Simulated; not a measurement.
# The crystal structure of Zn₂Te₃O₈

Zn₂Te₃O₈ in the monoclinic space group C2/c, a = 12.682 Å, b = 5.193 Å, c = 11.840 Å and β = 99.7°. The picture shows the structure after relaxing cell and atoms with r²SCAN.

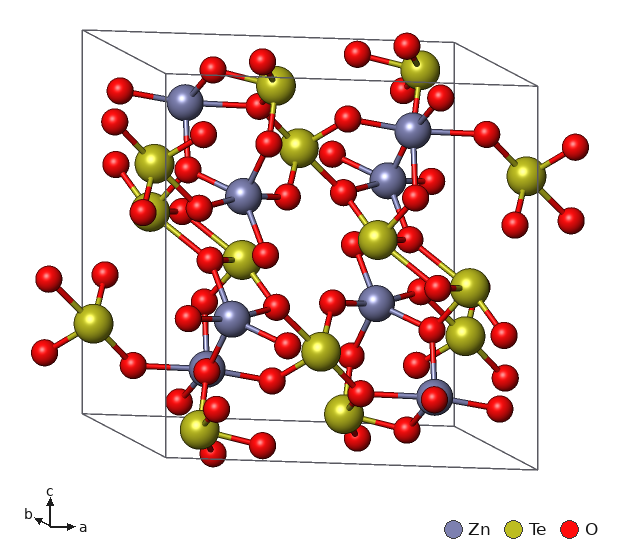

The frame is the conventional cell. Atoms beyond the cell are drawn where they complete the neighbours of those inside.

Around each Zn lie five O, four at 2.00–2.09 Å and one at 2.19 Å. Around each Te lie four O, 1.88–2.30 Å away. The bonds link all atoms into one three-dimensional net.

With 4 formula units in a cell of 768.7 Å³ the density is 5.54 g/cm³. The run says nothing on whether this crystal structure is the stable one.

Run time: 8.9 min on 4 threads of Arm Neoverse V1, shared host (cell relaxation, r2SCAN, Zn2Te3O8, 26 atoms, k-mesh 6×6×3, cutoff 500 eV).
